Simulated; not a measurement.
**W₄O: geometry relaxation (part 1 of 2)**

The run: geometry relaxation of W₄O (slab, 5 atoms in the cell). Method and program: DFT PBE, scalar-relativistic, plane waves, PAW, PAW set soft_1, no spin polarisation.

The structure derives from an entry of the Crystallography Open Database. The input holds or restrains some coordinates. Forces given for the steps count only the free coordinates.

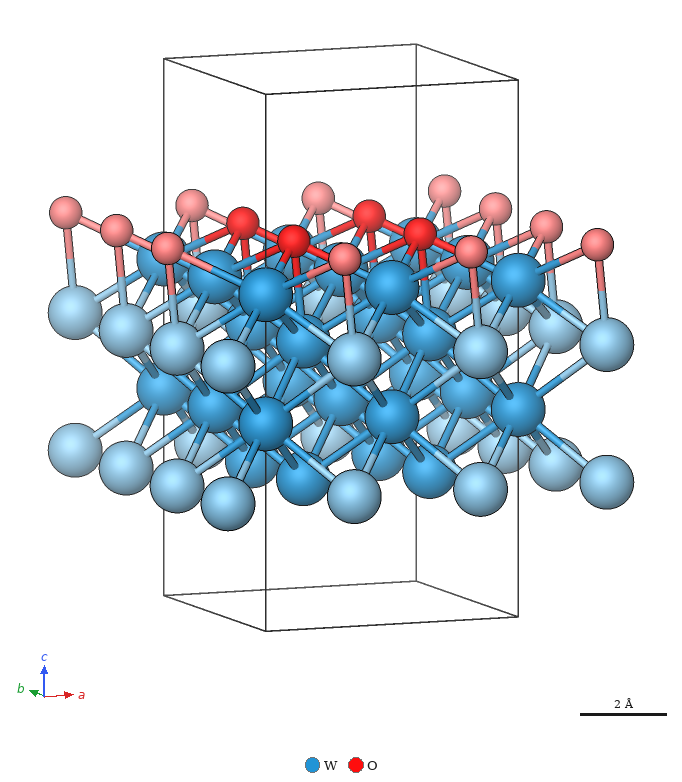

Figure 1. The input geometry (ball-and-stick view of the 2 × 2 repeat of the cell, with the vacuum cut short, seen slightly off an axis; neighbours outside the cell are drawn fainter). An atom can appear more than once, as a periodic image.

Input
```yaml
crystal:
  lattice:
    - [3.1836991688, 0.0, 0.0]
    - [0.0, 3.1836991688, 0.0]
    - [0.0, 0.0, 20.1425775749]
  atoms:
    - { symbol: W, position: [0.5, 0.5, 0.1985843165] }
    - { symbol: W, position: [0.0, 0.0, 0.2776134069] }
    - { symbol: W, position: [0.5, 0.5, 0.35994518] }
    - { symbol: W, position: [0.0, 0.0, 0.4290700901] }
    - { symbol: O, position: [0.375, 0.375, 0.4807020124] }
basis:
  ecutwfc: 420
kpoints:
  mp_grid: { grid: [8, 8, 1] }
hamiltonian:
  xc: pbe
  pseudopotentials: { kind: paw, paw: { folder: soft_1 } }
scf:
  occupations: { method: gaussian, width: 0.1 }
output:
  forces: true
  eigenvalues: true
  write_density: true
  write_potential: true
  elf: true
  volumetric_format: npy
relax:
  adjacent_minimum: "off"
  f_tol: 0.025
  max_steps: 16
  constraints: [{ sites: [0, 1, 2, 3] }, { sites: [4], fix: xy }]
efield:
  axis: 3
  dipole_correction: true
  ramp_width: 0.04
```

Hardware: 1 thread of Arm Neoverse V2, 24 GiB of memory available, shared host.

Launched with:
```bash
dft run input.yaml --threads 1 --pin off --max-ram 3072MiB --backend cpu --events-out ev --progress --plain --runs-dir out
```

The program's output
```
Engine: dft, aarch64-unknown-linux-gnu
Pseudopotentials: kind: paw
Pseudopotential: W, paw, valence charge 14, recommended cutoff 420 eV (normal), [file]
Pseudopotential: O, paw, valence charge 6, recommended cutoff 420 eV (normal), [file]
Functional definition: PBE
  parameter kappa = 0.804
  parameter beta = 0.06672455060314922
  exchange = pbe_x(kappa = kappa, mu = beta*pi^2/3)
  correlation = pbe_c(beta = beta)
Crystal: 5 atoms, lattice volume = 204.164 Å³
Basis set: ecut = 420 eV, 4027 PW (Γ), exchange–correlation on 48×48×270 points (8 copies of the dense FFT grid, shifted against one another)
Bands: 38, of which v1, the nominal top of the filled ones, is band 31 counted from 1 (30 counted from 0)
Symmetry: 2 space group operations
Space group: Cm (ITA 8), of the structure as read, at distance tolerance 5.9e-5 Å
k-points: 21 of 64 (time reversal used)
Non-local potential: W, projectors of the file, l = 0: 3, l = 1: 2, l = 2: 2, l = 3: 1
Non-local potential: O, projectors of the file, l = 0: 2, l = 1: 2, l = 2: 1
PAW form: soft (Blöchl's): semilocal exchange-correlation on the pseudo side does not see the compensation charge
PAW one-centre angular grid: W, 590 points (default); XC on 64 Gauss nodes
PAW one-centre angular grid: O, 110 points (default); XC on 64 Gauss nodes
Initial density: superposition of atomic densities (neutral atoms: chi_scale 0, normalization atom)
Initial wavefunctions: pseudopotential atomic-orbital guess
Functional: x = pbe(κ = 0.804, μ = 0.2195149727645171), c = pbe(β = 0.06672455060314922)
SCF iter   1: F=—  HF=-42109.579836 eV  |F-HF|=—  |Δ(HF+E_count)|=         —  Δρ=6.60e-2  dr2=3.02e1  ethr=3.10e-3  p=-0.000 e·Å  D=-1.89e-7 V/Å  ΔV_dip=0.00 eV  dr2_dipole=6.17e0  V_vac-E_F(+/−)=6.84/6.84 eV  ⟨swp⟩=8.3  Hψ=3839  notcnv=0
efield: sawtooth ramp at fractional position 0.8196 (placed from the atoms, in the widest stretch of the axis that holds none; the zero of the levels goes with the place), width 0.0400; the density the first Hamiltonian is built on has a dipole p = -0.000 e·Å; the dipole correction subtracts the counter field D = -1.89e-7 V/Å, which shifts the + side's vacuum level by +0.00 eV against the − side's; the planar-averaged density in the ramp window peaks in size at 2.2e-7 e/Å³
preconditioner: auto → LDOS  [metal: Δε(μ)=0.078 eV  Ē_g=6.563 eV  σ=0.100 eV  W_gap=0.41  n_scr=42 (ndim 8)  ℏωp=14.2 eV  f_vac=0.556  D(μ)=3.93/eV (n_scr^D=10)  β→1.0]
SCF iter   2: F=—  HF=-42107.745348 eV  |F-HF|=—  |Δ(HF+E_count)|=    1.83e0  Δρ=4.35e-2  dr2=1.85e1  ethr=3.10e-3  p=-0.099 e·Å  D=-8.75e-2 V/Å  ΔV_dip=1.76 eV  dr2_dipole=9.26e-1  V_vac-E_F(+/−)=4.10/2.34 eV  ⟨swp⟩=4.0  Hψ=2134  notcnv=0  defer=36
SCF iter   3: F=—  HF=-42106.146568 eV  |F-HF|=—  |Δ(HF+E_count)|=    1.60e0  Δρ=1.24e-2  dr2=6.85e-1  ethr=3.10e-3  p=-0.049 e·Å  D=-4.38e-2 V/Å  ΔV_dip=0.88 eV  dr2_dipole=1.87e-1  V_vac-E_F(+/−)=5.35/4.47 eV  ⟨swp⟩=4.1  Hψ=2086  notcnv=0  defer=34
SCF iter   4: F=—  HF=-42106.083476 eV  |F-HF|=—  |Δ(HF+E_count)|=   6.31e-2  Δρ=5.33e-3  dr2=1.01e-1  ethr=1.10e-3  p=-0.069 e·Å  D=-6.11e-2 V/Å  ΔV_dip=1.23 eV  dr2_dipole=2.19e-3  V_vac-E_F(+/−)=5.27/4.04 eV  ⟨swp⟩=2.4  Hψ=1120  notcnv=0  defer=34
SCF iter   5: F=—  HF=-42106.080689 eV  |F-HF|=—  |Δ(HF+E_count)|=   2.79e-3  Δρ=2.22e-3  dr2=2.63e-2  ethr=1.63e-4  p=-0.070 e·Å  D=-6.20e-2 V/Å  ΔV_dip=1.25 eV  dr2_dipole=5.44e-5  V_vac-E_F(+/−)=5.30/4.05 eV  ⟨swp⟩=2.0  Hψ=964  notcnv=0  defer=34
SCF iter   6: F=—  HF=-42106.080085 eV  |F-HF|=—  |Δ(HF+E_count)|=   6.04e-4  Δρ=9.02e-4  dr2=2.51e-3  ethr=4.24e-5  p=-0.071 e·Å  D=-6.26e-2 V/Å  ΔV_dip=1.26 eV  dr2_dipole=5.96e-7  V_vac-E_F(+/−)=5.38/4.11 eV  ⟨swp⟩=2.2  Hψ=1035  notcnv=0  defer=34
SCF iter   7: F=—  HF=-42106.080140 eV  |F-HF|=—  |Δ(HF+E_count)|=   5.55e-5  Δρ=2.63e-4  dr2=2.84e-4  ethr=4.05e-6  p=-0.071 e·Å  D=-6.32e-2 V/Å  ΔV_dip=1.27 eV  dr2_dipole=1.41e-5  V_vac-E_F(+/−)=5.41/4.14 eV  ⟨swp⟩=2.0  Hψ=1129  notcnv=0  defer=34
SCF iter   8: F=—  HF=-42106.080129 eV  |F-HF|=—  |Δ(HF+E_count)|=   1.16e-5  Δρ=5.31e-5  dr2=1.59e-5  ethr=4.58e-7  p=-0.072 e·Å  D=-6.39e-2 V/Å  ΔV_dip=1.29 eV  dr2_dipole=2.65e-6  V_vac-E_F(+/−)=5.42/4.13 eV  ⟨swp⟩=2.2  Hψ=1180  notcnv=0  defer=34
SCF iter   9: F=-42106.080131 eV  HF=-42106.080133 eV  |F-HF|=1.87e-6  |Δ(HF+E_count)|=   4.32e-6  Δρ=2.03e-5  dr2=2.58e-6  ethr=2.52e-8  p=-0.072 e·Å  D=-6.40e-2 V/Å  ΔV_dip=1.29 eV  dr2_dipole=3.96e-7  V_vac-E_F(+/−)=5.42/4.14 eV  ⟨swp⟩=21.4  Hψ=8373  notcnv=0
SCF 1 converged in 9 iterations: F = -42106.080131 eV  dr2 = 2.58e-6
  greatest PAW one-centre occupation: 0.999 electrons in one spin orbital (limit 2), on the W atom at site 1 (counted from 0), in its partial waves of l = 0
relax step   1: F+E_penalty+E_count = -42106.08013125 eV  Δ(F+E_penalty+E_count) = +0.000e0 eV  max|allowed force component| = 7.371e-1 eV/Å  Δτ_max = 0.0000 Å  (9 SCF iters, dr2 threshold 1.56e-5 eV, accepted)
Initial density: handed on by an earlier stage of this run
Initial wavefunctions: those handed on with the density
iter 1 solved again at ethr=2.68e-4 eV; its pass at ethr=3.10e-3 eV (dr2=1.66e-1 eV) is discarded
SCF iter   1: F=—  HF=-42106.120070 eV  |F-HF|=—  |Δ(HF+E_count)|=         —  Δρ=3.90e-3  dr2=1.56e-1  ethr=2.68e-4  p=-0.072 e·Å  D=-6.40e-2 V/Å  ΔV_dip=1.29 eV  dr2_dipole=7.64e-2  V_vac-E_F(+/−)=5.38/4.09 eV  ⟨swp⟩=1.9  Hψ=2405  notcnv=0  defer=36
efield: sawtooth ramp at fractional position 0.8196 (handed on by an earlier solve), width 0.0400; the density the first Hamiltonian is built on has a dipole p = -0.072 e·Å; the dipole correction subtracts the counter field D = -6.40e-2 V/Å, which shifts the + side's vacuum level by +1.29 eV against the − side's; the planar-averaged density in the ramp window peaks in size at 2.3e-6 e/Å³
preconditioner: auto → LDOS  [metal: Δε(μ)=0.030 eV  Ē_g=5.939 eV  σ=0.100 eV  W_gap=0.17  n_scr=42 (ndim 8)  ℏωp=14.2 eV  f_vac=0.566  D(μ)=6.15/eV (n_scr^D=42)  β→1.0]
SCF iter   2: F=—  HF=-42106.108180 eV  |F-HF|=—  |Δ(HF+E_count)|=   1.19e-2  Δρ=1.67e-3  dr2=5.83e-3  ethr=2.51e-4  p=-0.055 e·Å  D=-4.87e-2 V/Å  ΔV_dip=0.98 eV  dr2_dipole=1.33e-3  V_vac-E_F(+/−)=5.12/4.14 eV  ⟨swp⟩=2.0  Hψ=1133  notcnv=0  defer=36
SCF iter   3: F=—  HF=-42106.108082 eV  |F-HF|=—  |Δ(HF+E_count)|=   9.71e-5  Δρ=5.40e-4  dr2=1.72e-3  ethr=9.40e-6  p=-0.053 e·Å  D=-4.70e-2 V/Å  ΔV_dip=0.95 eV  dr2_dipole=4.62e-4  V_vac-E_F(+/−)=5.08/4.14 eV  ⟨swp⟩=3.0  Hψ=1449  notcnv=0  defer=36
SCF iter   4: F=—  HF=-42106.107814 eV  |F-HF|=—  |Δ(HF+E_count)|=   2.68e-4  Δρ=2.03e-4  dr2=1.79e-4  ethr=2.77e-6  p=-0.051 e·Å  D=-4.48e-2 V/Å  ΔV_dip=0.90 eV  dr2_dipole=2.52e-8  V_vac-E_F(+/−)=5.04/4.14 eV  ⟨swp⟩=2.0  Hψ=1185  notcnv=0  defer=36
SCF iter   5: F=—  HF=-42106.107817 eV  |F-HF|=—  |Δ(HF+E_count)|=   2.84e-6  Δρ=1.21e-4  dr2=6.16e-5  ethr=2.88e-7  p=-0.050 e·Å  D=-4.42e-2 V/Å  ΔV_dip=0.89 eV  dr2_dipole=1.59e-6  V_vac-E_F(+/−)=5.03/4.14 eV  ⟨swp⟩=2.3  Hψ=1194  notcnv=0  defer=36
SCF iter   6: F=-42106.107813 eV  HF=-42106.107818 eV  |F-HF|=5.63e-6  |Δ(HF+E_count)|=   1.45e-6  Δρ=5.65e-5  dr2=9.03e-6  ethr=5.48e-8  p=-0.049 e·Å  D=-4.36e-2 V/Å  ΔV_dip=0.88 eV  dr2_dipole=3.39e-11  V_vac-E_F(+/−)=5.02/4.14 eV  ⟨swp⟩=20.6  Hψ=9058  notcnv=0
SCF 2 converged in 6 iterations: F = -42106.107813 eV  dr2 = 9.03e-6
relax step   2: F+E_penalty+E_count = -42106.10781282 eV  Δ(F+E_penalty+E_count) = -2.768e-2 eV  max|allowed force component| = 5.319e-4 eV/Å  Δτ_max = 0.0740 Å  (6 SCF iters, dr2 threshold 3.40e-5 eV, accepted)
iter 1 solved again at ethr=1.47e-8 eV; its pass at ethr=3.10e-3 eV (dr2=9.09e-6 eV) is discarded
SCF iter   1: F=—  HF=-42106.107820 eV  |F-HF|=—  |Δ(HF+E_count)|=         —  Δρ=5.68e-5  dr2=9.09e-6  ethr=1.47e-8  p=-0.049 e·Å  D=-4.36e-2 V/Å  ΔV_dip=0.88 eV  dr2_dipole=7.12e-10  V_vac-E_F(+/−)=5.02/4.14 eV  ⟨swp⟩=1.0  Hψ=2100  notcnv=0
efield: sawtooth ramp at fractional position 0.8196 (handed on by an earlier solve), width 0.0400; the density the first Hamiltonian is built on has a dipole p = -0.049 e·Å; the dipole correction subtracts the counter field D = -4.36e-2 V/Å, which shifts the + side's vacuum level by +0.88 eV against the − side's; the planar-averaged density in the ramp window peaks in size at 2.4e-6 e/Å³
preconditioner: auto → LDOS  [metal: Δε(μ)=0.047 eV  Ē_g=5.949 eV  σ=0.100 eV  W_gap=0.25  n_scr=42 (ndim 8)  ℏωp=14.2 eV  f_vac=0.566  D(μ)=6.10/eV (n_scr^D=42)  β→1.0]
SCF iter   2: F=—  HF=-42106.107818 eV  |F-HF|=—  |Δ(HF+E_count)|=   2.15e-6  Δρ=3.36e-5  dr2=3.42e-6  ethr=1.47e-8  p=-0.049 e·Å  D=-4.36e-2 V/Å  ΔV_dip=0.88 eV  dr2_dipole=3.04e-8  V_vac-E_F(+/−)=5.02/4.14 eV  ⟨swp⟩=2.1  Hψ=1088  notcnv=0
SCF iter   3: F=—  HF=-42106.107819 eV  |F-HF|=—  |Δ(HF+E_count)|=   7.47e-7  Δρ=2.20e-5  dr2=1.56e-6  ethr=5.52e-9  p=-0.049 e·Å  D=-4.36e-2 V/Å  ΔV_dip=0.88 eV  dr2_dipole=2.42e-9  V_vac-E_F(+/−)=5.02/4.14 eV  ⟨swp⟩=2.0  Hψ=1253  notcnv=0
SCF iter   4: F=-42106.107819 eV  HF=-42106.107819 eV  |F-HF|=7.98e-8  |Δ(HF+E_count)|=   5.31e-7  Δρ=2.43e-6  dr2=3.83e-8  ethr=1.61e-10  p=-0.049 e·Å  D=-4.36e-2 V/Å  ΔV_dip=0.88 eV  dr2_dipole=9.59e-9  V_vac-E_F(+/−)=5.02/4.14 eV  ⟨swp⟩=10.9  Hψ=6922  notcnv=0
SCF 3 converged in 4 iterations: F = -42106.107819 eV  dr2 = 3.83e-8
relax step   3: F+E_penalty+E_count = -42106.10781923 eV  Δ(F+E_penalty+E_count) = -6.408e-6 eV  max|allowed force component| = 4.637e-4 eV/Å  Δτ_max = 0.0000 Å  (4 SCF iters, accepted)
```

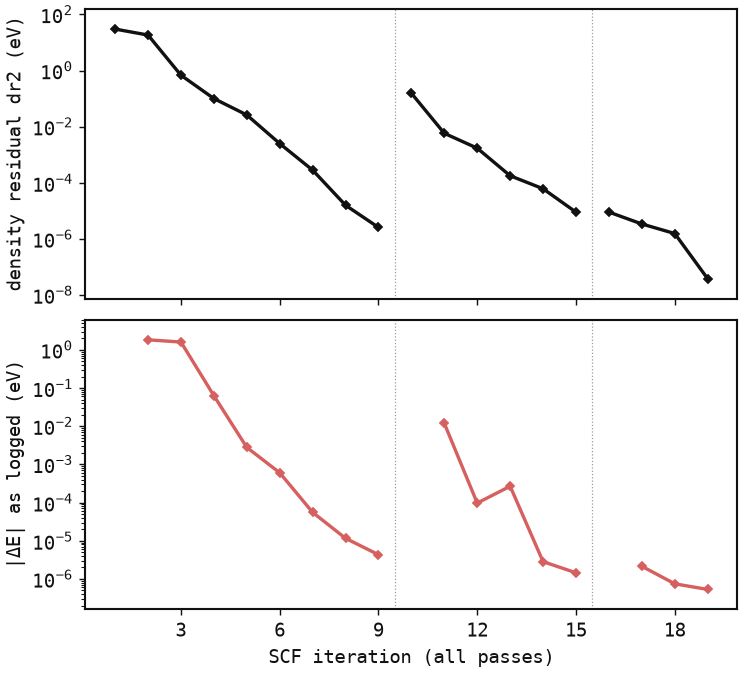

Figure 2. Convergence of the self-consistent field: density residual dr2 and size of the energy change against the SCF iteration. The dotted lines part the SCF passes of the relaxation: geometry steps, rejected trials and re-solves on a re-selected basis. The passes take 9, 6 and 4 iterations.

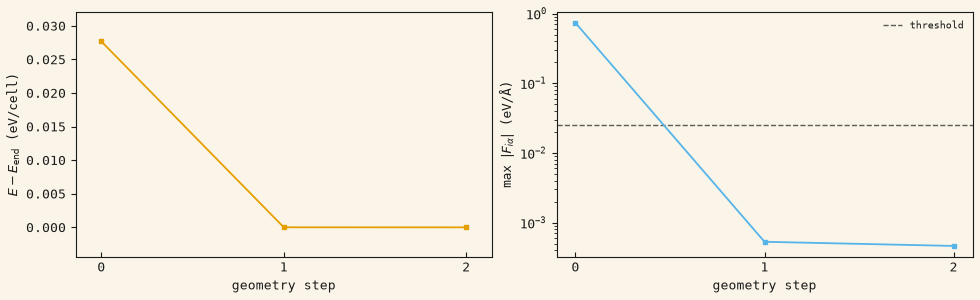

Figure 3. Progress of the restrained relaxation, step by step (the first geometry is step 0 here and step 1 in the log).

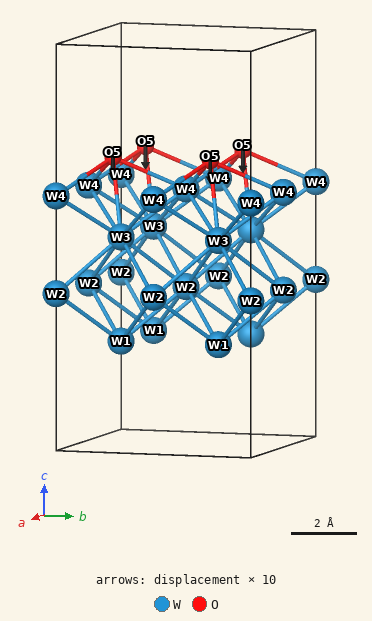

Figure 4. The starting structure with the displacements as black arrows, magnified 10 times (ball-and-stick view of the 2 × 2 repeat of the cell, with the vacuum cut short, seen slightly off an axis). O5 moves most: 0.074 Å. W stays in place. The cell stays as it was. Distances before and after: W3–O5 2.497 → 2.425 Å, W4–O5 1.983 → 1.945 Å. Among the angles that change: W4–O5–W4 124.6° → 127.2°, W3–O5–W4 71.4° → 73.6°. After 2 geometry steps the energy has fallen by 27.7 meV per cell of the calculation. Largest force component: 0.74 eV/Å at the start, 0.00046 eV/Å at the end. (Atoms are counted from 1 in the order of the input.)

Cost: the PBE relaxation behind this (5 atoms in its input) needed 40 s (wall time) on one thread of Arm Neoverse V2. The machine was shared, so the time is rough. The program was a development build.
